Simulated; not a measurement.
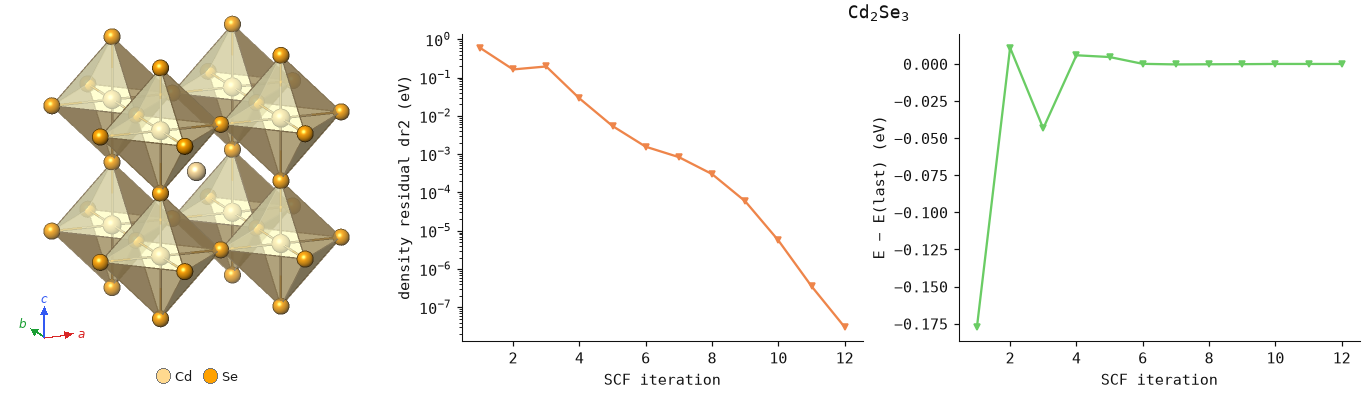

Beside the plot: the structure in its conventional cell.

The plot shows the SCF iterations of a calculation: density residual dr2, Harris–Foulkes energy less its last value. The starting density is a sum of atomic densities corrected by a trained network.

Cd₂Se₃ (5 atoms in the cell), run with an electronic-structure code.

```
crystal:
  lattice:
    - [5.2334453467, 0.0, 0.0]
    - [0.0, 5.2334453467, 0.0]
    - [0.0, 0.0, 5.2334453467]
  atoms:
    - { symbol: Cd, position: [0.5, 0.5, 0.5] }
    - { symbol: Cd, position: [0.0, 0.0, 0.0] }
    - { symbol: Se, position: [0.5, 0.0, 0.0] }
    - { symbol: Se, position: [0.0, 0.5, 0.0] }
    - { symbol: Se, position: [0.0, 0.0, 0.5] }
basis:
  ecutwfc: 420
kpoints:
  mp_grid: { grid: [1, 1, 1] }
hamiltonian:
  xc: pbe
scf:
  occupations: { method: gaussian, width: 0.1 }
  max_iter: 100
output:
  forces: true
  eigenvalues: true
  stress: true
```

Launched with:
```bash
dft run input.yaml --threads 1 --pin off --max-ram 2560MiB --backend cpu --events-out ev --progress --plain --runs-dir out
```

Was self-consistency reached?

Answer. Converged, in 12 iterations. The residual falls almost steadily, with no more than small rises or pauses.

Is anything amiss with this input?

Answer. The input holds a fault (one k-point for a small cell). The SCF closed all the same, which doesn't make the results meaningful for the real system.

The run behind this (5 atoms in its input) took 1.1 s on one thread of Intel Xeon Platinum 8488C (Sapphire Rapids), with a peak memory of 0.36 GiB. The host was shared, so the time is rough. The program was a development build.
